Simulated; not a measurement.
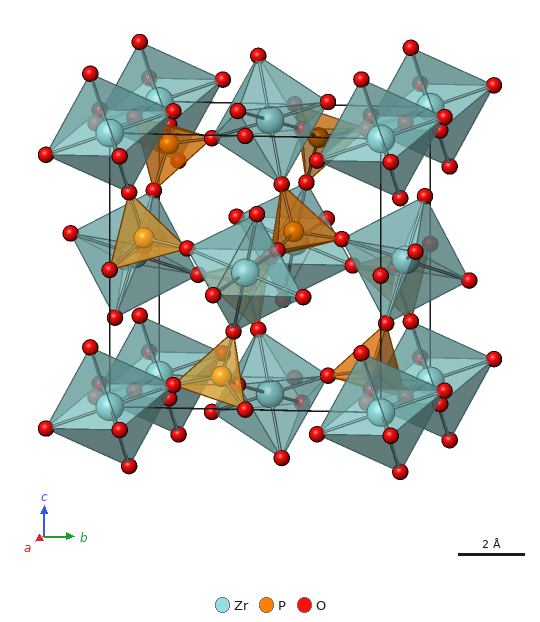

*The structure as given in the input (polyhedral view of the cell of the calculation, seen slightly off an axis; polyhedra are completed across the faces of the cell). An atom can appear more than once, as a periodic image.*

## Run report: ZrP2O7, geometry relaxation (part 1 of 3)

The run: geometry relaxation of ZrP2O7 (Pa-3, 40 atoms in the cell). Method and program: DFT PBEsol, scalar-relativistic, plane waves, PAW, no spin polarisation.

The structure derives from a Materials Project entry.

**Input file**
```yaml
crystal:
  lattice:
    - [8.45708273, 0.0, 0.0]
    - [0.0, 8.45708273, 0.0]
    - [0.0, 0.0, 8.45708273]
  atoms:
    - { symbol: Zr, position: [0.0, 0.5, 0.5] }
    - { symbol: Zr, position: [0.5, 0.5, 0.0] }
    - { symbol: Zr, position: [0.5, 0.0, 0.5] }
    - { symbol: Zr, position: [0.0, 0.0, 0.0] }
    - { symbol: P, position: [0.3929952, 0.1070048, 0.8929952] }
    - { symbol: P, position: [0.1070048, 0.8929952, 0.3929952] }
    - { symbol: P, position: [0.8929952, 0.3929952, 0.1070048] }
    - { symbol: P, position: [0.6070048, 0.6070048, 0.6070048] }
    - { symbol: P, position: [0.6070048, 0.8929952, 0.1070048] }
    - { symbol: P, position: [0.8929952, 0.1070048, 0.6070048] }
    - { symbol: P, position: [0.1070048, 0.6070048, 0.8929952] }
    - { symbol: P, position: [0.3929952, 0.3929952, 0.3929952] }
    - { symbol: O, position: [0.5, 0.0, 0.0] }
    - { symbol: O, position: [0.0, 0.0, 0.5] }
    - { symbol: O, position: [0.0, 0.5, 0.0] }
    - { symbol: O, position: [0.5, 0.5, 0.5] }
    - { symbol: O, position: [0.94256679, 0.22448599, 0.07756157] }
    - { symbol: O, position: [0.44256679, 0.27551401, 0.92243843] }
    - { symbol: O, position: [0.05743321, 0.72448599, 0.42243843] }
    - { symbol: O, position: [0.27551401, 0.92243843, 0.44256679] }
    - { symbol: O, position: [0.42243843, 0.05743321, 0.72448599] }
    - { symbol: O, position: [0.92243843, 0.44256679, 0.27551401] }
    - { symbol: O, position: [0.22448599, 0.07756157, 0.94256679] }
    - { symbol: O, position: [0.07756157, 0.94256679, 0.22448599] }
    - { symbol: O, position: [0.44256679, 0.22448599, 0.42243843] }
    - { symbol: O, position: [0.42243843, 0.44256679, 0.22448599] }
    - { symbol: O, position: [0.22448599, 0.42243843, 0.44256679] }
    - { symbol: O, position: [0.27551401, 0.57756157, 0.94256679] }
    - { symbol: O, position: [0.92243843, 0.05743321, 0.77551401] }
    - { symbol: O, position: [0.77551401, 0.92243843, 0.05743321] }
    - { symbol: O, position: [0.07756157, 0.55743321, 0.72448599] }
    - { symbol: O, position: [0.57756157, 0.94256679, 0.27551401] }
    - { symbol: O, position: [0.72448599, 0.07756157, 0.55743321] }
    - { symbol: O, position: [0.94256679, 0.27551401, 0.57756157] }
    - { symbol: O, position: [0.55743321, 0.72448599, 0.07756157] }
    - { symbol: O, position: [0.05743321, 0.77551401, 0.92243843] }
    - { symbol: O, position: [0.55743321, 0.77551401, 0.57756157] }
    - { symbol: O, position: [0.57756157, 0.55743321, 0.77551401] }
    - { symbol: O, position: [0.77551401, 0.57756157, 0.55743321] }
    - { symbol: O, position: [0.72448599, 0.42243843, 0.05743321] }
basis:
  ecutwfc: 420
kpoints:
  mp_grid: { grid: [4, 4, 4] }
hamiltonian:
  xc: pbesol
scf:
  occupations: { method: gaussian, width: 0.1 }
output:
  forces: true
  stress: true
  eigenvalues: true
relax:
  adjacent_minimum: "off"
  f_tol: 0.05
  max_steps: 80
  cell: { stress_tol: 0.5 }
```

Command:
```bash
dft run input.yaml --threads 8 --pin off --max-ram 22528MiB --backend cpu --events-out ev --progress --plain --runs-dir out
```

**The program's output**
```
Engine: dft, x86_64-unknown-linux-gnu
Pseudopotentials: kind: paw
Pseudopotential: Zr, paw, valence charge 12, recommended cutoff 420 eV (normal), Zr.paw
Pseudopotential: P, paw, valence charge 5, recommended cutoff 420 eV (normal), P.paw
Pseudopotential: O, paw, valence charge 6, recommended cutoff 420 eV (normal), O.paw
Functional definition: PBEsol
  exchange = pbesol_x
  correlation = pbesol_c
Crystal: 40 atoms, lattice volume = 604.870 Å³
Basis set: ecut = 420 eV, 11753 PW (Γ), exchange–correlation on 120×120×120 points (8 copies of the dense FFT grid, shifted against one another)
Bands: 168, of which v1, the nominal top of the filled ones, is band 128 counted from 1 (127 counted from 0)
Symmetry: 24 space group operations
Space group: Pa-3 (ITA 205), of the structure as read, at distance tolerance 8.5e-5 Å
k-points: 11 of 64
Non-local potential: Zr, projectors of the file, l = 0: 3, l = 1: 2, l = 2: 2, l = 3: 2
Non-local potential: P, projectors of the file, l = 0: 2, l = 1: 2, l = 2: 2
Non-local potential: O, projectors of the file, l = 0: 2, l = 1: 2, l = 2: 1
PAW form: soft (Blöchl's): semilocal exchange-correlation on the pseudo side does not see the compensation charge
PAW frozen core: Zr, regenerated for the run's functional, and the local potential with it (the file was generated under x = pbe(κ = 0.804, μ = 0.2195149727645171), c = pbe(β = 0.06672455060314922))
PAW frozen core: P, regenerated for the run's functional, and the local potential with it (the file was generated under x = pbe(κ = 0.804, μ = 0.2195149727645171), c = pbe(β = 0.06672455060314922))
PAW frozen core: O, regenerated for the run's functional, and the local potential with it (the file was generated under x = pbe(κ = 0.804, μ = 0.2195149727645171), c = pbe(β = 0.06672455060314922))
PAW one-centre angular grid: Zr, 590 points (default); XC on 64 Gauss nodes
PAW one-centre angular grid: P, 110 points (default); XC on 64 Gauss nodes
PAW one-centre angular grid: O, 110 points (default); XC on 64 Gauss nodes
Initial density: superposition of atomic densities (neutral atoms: chi_scale 0, normalization atom), corrected by the library's trained network
Initial wavefunctions: pseudopotential atomic-orbital guess
Functional: x = pbesol(κ = 0.804, μ = 0.12345679012345678), c = pbesol(β = 0.046)
SCF iter   1: F=—  HF=-38174.883695 eV  |F-HF|=—  |Δ(HF+E_count)|=         —  Δρ=1.19e-2  dr2=6.71e-1  ethr=1.77e-3  ⟨swp⟩=7.1  Hψ=9202  notcnv=0  defer=163
preconditioner: auto → Resta (q_TF=auto, 2.364 Å⁻¹)  ε∞=3.0  [insulator: Δε(μ)=4.477 eV  Ē_g=16.628 eV  σ=0.100 eV  W_gap=1.00  n_scr=146 (ndim 8)  ℏωp=23.8 eV  f_vac=0.254  D(μ)=0.00/eV (n_scr^D=0)  ε∞_Penn≈3.0]
SCF iter   2: F=—  HF=-38174.714887 eV  |F-HF|=—  |Δ(HF+E_count)|=   1.69e-1  Δρ=2.30e-3  dr2=1.89e-2  ethr=2.62e-4  ⟨swp⟩=2.0  Hψ=3118  notcnv=0  defer=344
SCF iter   3: F=—  HF=-38174.712965 eV  |F-HF|=—  |Δ(HF+E_count)|=   1.92e-3  Δρ=8.19e-4  dr2=2.84e-3  ethr=7.38e-6  ⟨swp⟩=2.5  Hψ=3074  notcnv=0  defer=344
SCF iter   4: F=—  HF=-38174.714241 eV  |F-HF|=—  |Δ(HF+E_count)|=   1.28e-3  Δρ=3.23e-4  dr2=4.75e-4  ethr=1.11e-6  ⟨swp⟩=2.0  Hψ=2999  notcnv=0  defer=344
SCF iter   5: F=—  HF=-38174.714279 eV  |F-HF|=—  |Δ(HF+E_count)|=   3.82e-5  Δρ=7.34e-5  dr2=2.74e-5  ethr=1.86e-7  ⟨swp⟩=2.0  Hψ=2742  notcnv=0  defer=344
SCF iter   6: F=—  HF=-38174.714218 eV  |F-HF|=—  |Δ(HF+E_count)|=   6.12e-5  Δρ=1.94e-5  dr2=2.98e-6  ethr=1.07e-8  ⟨swp⟩=2.3  Hψ=2701  notcnv=0  defer=344
SCF iter   7: F=—  HF=-38174.714219 eV  |F-HF|=—  |Δ(HF+E_count)|=   1.27e-6  Δρ=6.82e-6  dr2=2.99e-7  ethr=1.16e-9  ⟨swp⟩=2.0  Hψ=2453  notcnv=0  defer=344
SCF iter   8: F=-38174.714220 eV  HF=-38174.714220 eV  |F-HF|=3.79e-8  |Δ(HF+E_count)|=   8.52e-7  Δρ=1.30e-6  dr2=1.25e-8  ethr=3.91e-11  ⟨swp⟩=18.5  Hψ=10610  notcnv=0
SCF 1 converged in 8 iterations: F = -38174.714220 eV  dr2 = 1.25e-8
  greatest PAW one-centre occupation: 0.996 electrons in one spin orbital (limit 2), on the Zr atom at site 3 (counted from 0), in its partial waves of l = 0
relax step   1: F+E_penalty+E_count = -38174.71422001 eV  Δ(F+E_penalty+E_count) = +0.000e0 eV  max|allowed force component| = 7.396e-1 eV/Å  Δτ_max = 0.0000 Å  P = +2.255 GPa  Ω = 604.870 Å³  (8 SCF iters, dr2 threshold 1.00e-7 eV, accepted)
Crystal: 40 atoms, lattice volume = 604.957 Å³
Initial density: handed on by an earlier stage of this run
Initial wavefunctions: those handed on with the density
iter 1 solved again at ethr=1.21e-5 eV; its pass at ethr=3.10e-3 eV (dr2=3.09e-2 eV) is discarded
SCF iter   1: F=—  HF=-38174.818084 eV  |F-HF|=—  |Δ(HF+E_count)|=         —  Δρ=2.00e-3  dr2=3.21e-2  ethr=1.21e-5  ⟨swp⟩=3.3  Hψ=6365  notcnv=0
preconditioner: auto → Resta (q_TF=auto, 2.364 Å⁻¹)  ε∞=3.0  [insulator: Δε(μ)=4.680 eV  Ē_g=16.694 eV  σ=0.100 eV  W_gap=1.00  n_scr=146 (ndim 8)  ℏωp=23.8 eV  f_vac=0.251  D(μ)=0.00/eV (n_scr^D=0)  ε∞_Penn≈3.0]
SCF iter   2: F=—  HF=-38174.809162 eV  |F-HF|=—  |Δ(HF+E_count)|=   8.92e-3  Δρ=7.36e-4  dr2=1.84e-3  ethr=1.21e-5  ⟨swp⟩=2.2  Hψ=2885  notcnv=0
SCF iter   3: F=—  HF=-38174.808609 eV  |F-HF|=—  |Δ(HF+E_count)|=   5.53e-4  Δρ=2.84e-4  dr2=2.13e-4  ethr=7.20e-7  ⟨swp⟩=2.0  Hψ=2981  notcnv=0
SCF iter   4: F=—  HF=-38174.808578 eV  |F-HF|=—  |Δ(HF+E_count)|=   3.06e-5  Δρ=1.03e-4  dr2=2.90e-5  ethr=8.31e-8  ⟨swp⟩=2.0  Hψ=3066  notcnv=0
SCF iter   5: F=-38174.808580 eV  HF=-38174.808580 eV  |F-HF|=3.03e-7  |Δ(HF+E_count)|=   1.68e-6  Δρ=1.98e-5  dr2=2.60e-6  ethr=1.56e-9  ⟨swp⟩=15.4  Hψ=11651  notcnv=0
SCF 2 converged in 5 iterations: F = -38174.808580 eV  dr2 = 2.60e-6
  greatest PAW one-centre occupation: 0.996 electrons in one spin orbital (limit 2), on the Zr atom at site 0 (counted from 0), in its partial waves of l = 0
relax step   2: F+E_penalty+E_count = -38174.80858048 eV  Δ(F+E_penalty+E_count) = -9.436e-2 eV  max|allowed force component| = 3.156e-1 eV/Å  Δτ_max = 0.0083 Å  P = +1.540 GPa  Ω = 604.957 Å³  energy of the carried Pulay correction = -3.219e-4 eV  (5 SCF iters, dr2 threshold 4.00e-6 eV, accepted)
Crystal: 40 atoms, lattice volume = 609.037 Å³
Basis set: ecut = 420 eV, 11837 PW (Γ), exchange–correlation on 120×120×120 points (8 copies of the dense FFT grid, shifted against one another)
iter 1 solved again at ethr=8.99e-6 eV; its pass at ethr=3.10e-3 eV (dr2=2.30e-2 eV) is discarded
SCF iter   1: F=—  HF=-38174.835589 eV  |F-HF|=—  |Δ(HF+E_count)|=         —  Δρ=2.04e-3  dr2=2.07e-2  ethr=8.99e-6  ⟨swp⟩=3.5  Hψ=6814  notcnv=0
preconditioner: auto → Resta (q_TF=auto, 2.361 Å⁻¹)  ε∞=3.0  [insulator: Δε(μ)=4.695 eV  Ē_g=16.628 eV  σ=0.100 eV  W_gap=1.00  n_scr=146 (ndim 8)  ℏωp=23.7 eV  f_vac=0.255  D(μ)=0.00/eV (n_scr^D=0)  ε∞_Penn≈3.0]
SCF iter   2: F=—  HF=-38174.829196 eV  |F-HF|=—  |Δ(HF+E_count)|=   6.39e-3  Δρ=7.31e-4  dr2=2.73e-3  ethr=8.10e-6  ⟨swp⟩=2.0  Hψ=3072  notcnv=0
SCF iter   3: F=—  HF=-38174.828318 eV  |F-HF|=—  |Δ(HF+E_count)|=   8.78e-4  Δρ=3.05e-4  dr2=6.67e-4  ethr=1.07e-6  ⟨swp⟩=2.6  Hψ=3051  notcnv=0
SCF iter   4: F=—  HF=-38174.828175 eV  |F-HF|=—  |Δ(HF+E_count)|=   1.43e-4  Δρ=8.91e-5  dr2=4.85e-5  ethr=2.61e-7  ⟨swp⟩=2.5  Hψ=3264  notcnv=0
SCF iter   5: F=—  HF=-38174.828201 eV  |F-HF|=—  |Δ(HF+E_count)|=   2.61e-5  Δρ=4.65e-5  dr2=1.35e-5  ethr=1.90e-8  ⟨swp⟩=2.0  Hψ=3216  notcnv=0
SCF iter   6: F=-38174.828210 eV  HF=-38174.828209 eV  |F-HF|=1.35e-6  |Δ(HF+E_count)|=   7.14e-6  Δρ=1.58e-5  dr2=1.41e-6  ethr=1.56e-9  ⟨swp⟩=15.5  Hψ=11626  notcnv=0
SCF 3 converged in 6 iterations: F = -38174.828210 eV  dr2 = 1.41e-6
relax step   3: F+E_penalty+E_count = -38174.82820998 eV  Δ(F+E_penalty+E_count) = -1.963e-2 eV  max|allowed force component| = 1.105e-2 eV/Å  Δτ_max = 0.0045 Å  P = -0.057 GPa  Ω = 609.037 Å³  energy of the carried Pulay correction = -1.522e-2 eV  (6 SCF iters, dr2 threshold 4.00e-6 eV, accepted)
Initial wavefunctions: pseudopotential atomic-orbital guess (no wavefunctions were taken with the density)
iter 1 solved again at ethr=3.86e-8 eV; its pass at ethr=3.10e-3 eV (dr2=9.89e-5 eV) is discarded
SCF iter   1: F=—  HF=-38174.842067 eV  |F-HF|=—  |Δ(HF+E_count)|=         —  Δρ=8.84e-5  dr2=4.39e-6  ethr=3.86e-8  ⟨swp⟩=4.8  Hψ=16654  notcnv=0
preconditioner: auto → Resta (q_TF=auto, 2.361 Å⁻¹)  ε∞=3.0  [insulator: Δε(μ)=4.713 eV  Ē_g=16.640 eV  σ=0.100 eV  W_gap=1.00  n_scr=146 (ndim 8)  ℏωp=23.7 eV  f_vac=0.252  D(μ)=0.00/eV (n_scr^D=0)  ε∞_Penn≈3.0]
SCF iter   2: F=—  HF=-38174.843369 eV  |F-HF|=—  |Δ(HF+E_count)|=   1.30e-3  Δρ=4.37e-5  dr2=1.26e-6  ethr=1.71e-9  ⟨swp⟩=2.7  Hψ=3401  notcnv=0
SCF iter   3: F=—  HF=-38174.843774 eV  |F-HF|=—  |Δ(HF+E_count)|=   4.05e-4  Δρ=1.53e-5  dr2=2.39e-7  ethr=4.91e-10  ⟨swp⟩=2.0  Hψ=2725  notcnv=0
SCF iter   4: F=-38174.843822 eV  HF=-38174.843822 eV  |F-HF|=2.71e-7  |Δ(HF+E_count)|=   4.81e-5  Δρ=1.55e-6  dr2=2.27e-8  ethr=1.56e-11  ⟨swp⟩=9.5  Hψ=9581  notcnv=0
SCF 4 converged in 4 iterations: F = -38174.843822 eV  dr2 = 2.27e-8
  greatest PAW one-centre occupation: 0.996 electrons in one spin orbital (limit 2), on the Zr atom at site 2 (counted from 0), in its partial waves of l = 0
relax step   4: F+E_penalty+E_count = -38174.84382223 eV  Δ(F+E_penalty+E_count) = -1.561e-2 eV  max|allowed force component| = 1.112e-2 eV/Å  Δτ_max = 0.0000 Å  P = -0.006 GPa  Ω = 609.037 Å³  stress off target by 6.27e-3 GPa  SCF on the basis re-selected at this cell (its energy is not comparable with the rows above)  (4 SCF iters)
```

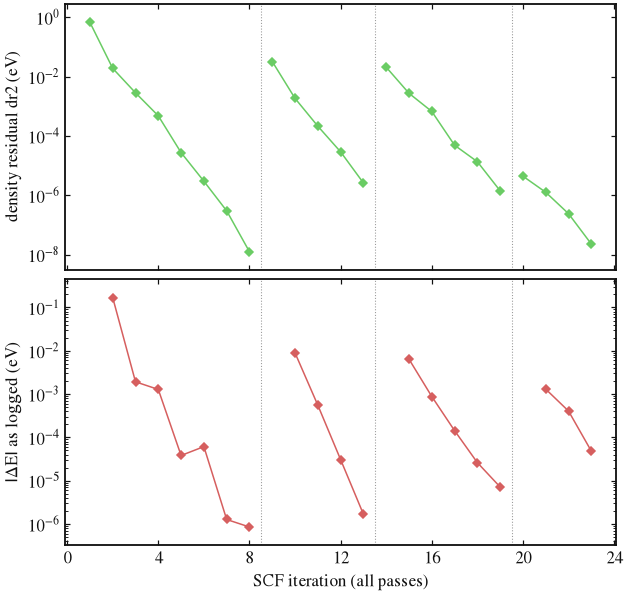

*Convergence of the self-consistent field: density residual dr2 and size of the energy change against the SCF iteration. The dotted lines part the SCF passes of the relaxation: geometry steps, rejected trials and re-solves on a re-selected basis.*

The passes take 8, 5, 6 and 4 iterations.

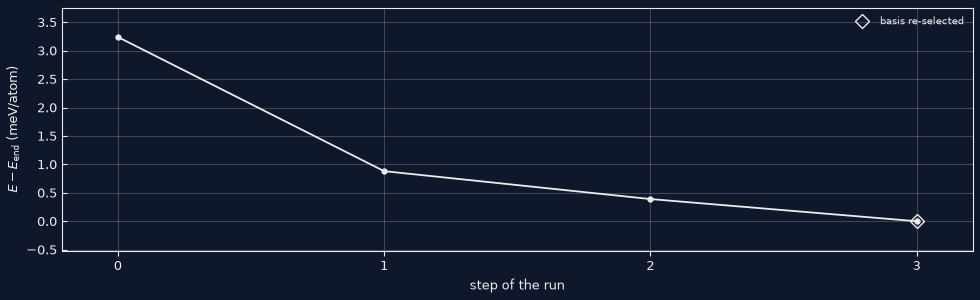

*Progress of the relaxation, step by step (the first geometry is step 0 here and step 1 in the log).*

The largest moves relative to the cell, 0.013 Å, are those of 24 atoms (O17, O18, O19, O20 and others). Largest moves by element: O 0.013 Å, P 0.008 Å. Zr stays in place. The energy falls by 2.8 meV per atom in 2 geometry steps. The largest force component goes from 0.74 to 0.011 eV/Å. The pressure goes from 2.25 to −0.01 GPa. A last SCF at the same geometry on a re-selected plane-wave basis shifts the energy by −0.4 meV per atom. (Atoms are counted from 1 in the order of the input.)

```
basis re-selected at this cell: Δ(F+E_penalty+E_count) = -1.561e-2 eV, ΔP = +0.051 GPa vs the last step (what re-selecting the basis moved, of the pressure what is left beyond the Pulay correction that the steps carried, after the strain that the cell walked since its last selection, with what the two solves' SCF thresholds leave and, on support functions, any second-order correction that the steps lacked; it is no measure of the basis error at this ecutwfc). This SCF's stress stands 6.27e-3 GPa from its target on what of the cell is left free (relax.cell.stress_tol is 5.00e-1 GPa) and its largest allowed force component is 1.11e-2 eV/Å (relax.f_tol is 5.00e-2 eV/Å): within both
SCF converged after 4 iterations
Free energy (F): -38174.843822 eV
Harris-Foulkes:  -38174.843822 eV  (|F-HF|=2.71e-7)
Internal energy: -38174.843822 eV  (E = F + TS)
E sigma→0 (E₀):  -38174.843822 eV
Fermi energy:    4.628766 eV
--- Per-component energies (eV) ---
  E_band       = -1982.725139
  E_kinetic    = 6919.494737
  E_local      = -20301.864262  (includes V_loc(G=0)·N_el)
  E_nonlocal   = 1906.891013
  E_hartree    = 7388.679298
  E_xc         = -3184.671608
  E_vxc        = -3882.505396  (∫ρ·V_xc dr)
  E_paw        = -20312.142464  (= ΣΔE_a)
  E_vpaw       = -1402.182628  (= ΣTr[D̂ρ^β])
  E_aug_tail   = 0.070601  (compensation charges beyond the density's cutoff)
  E_ewald      = -10593.320849
  E_core_change = 2.019712  (= ΣΔE_core)
  E_smearing   = -0.000000  (= −TS)
  E_closure    = 0.000000  (closes the sum)
  Σ components = -38174.843822   (vs F -38174.843822, Δ=0.00e0)
```

Run time: a run of the PBEsol cell relaxation behind this (40 atoms in its input) took 93 s on 8 threads of AMD EPYC 7R43 (Zen 3), with a peak memory of 4.3 GiB. The host was shared, so the time is rough. The program was a development build.
